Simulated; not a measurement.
# Atoms in PbTe

PbTe (space group Fm3̄m, No. 225); a = 6.569 Å. Cell and atoms were relaxed with PBE.

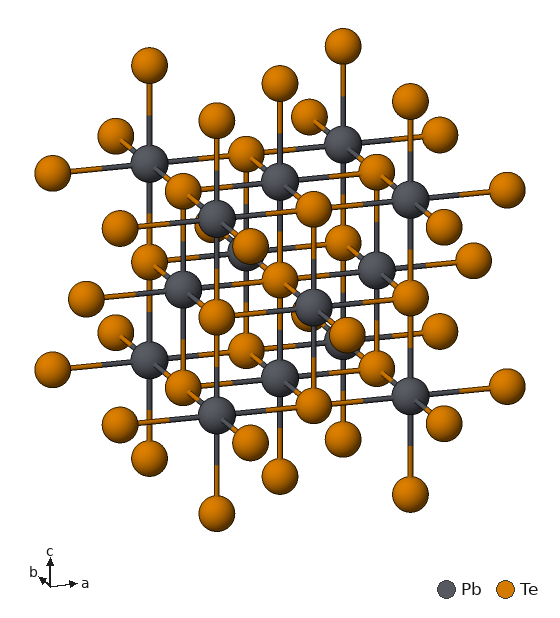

Atoms beyond the cell are drawn where they complete the neighbours of those inside.

**By how many Te atoms is Pb surrounded, and in which shape?** Six Te, at the corners of a regular octahedron, 3.28 Å away.

**And seen from Te: to which atoms is it bound?** To six Pb.

**Which formula do these two numbers give?** Each Pb has 6 bonds to Te and each Te has 6 to Pb, so there is 6/6 = 1 Te for each Pb: PbTe.

Measured cost: 2 s on 4 threads of Arm Neoverse V2, shared host (cell relaxation, PBE, TePb, 2 atoms, k-mesh 8×8×8, cutoff 420 eV).
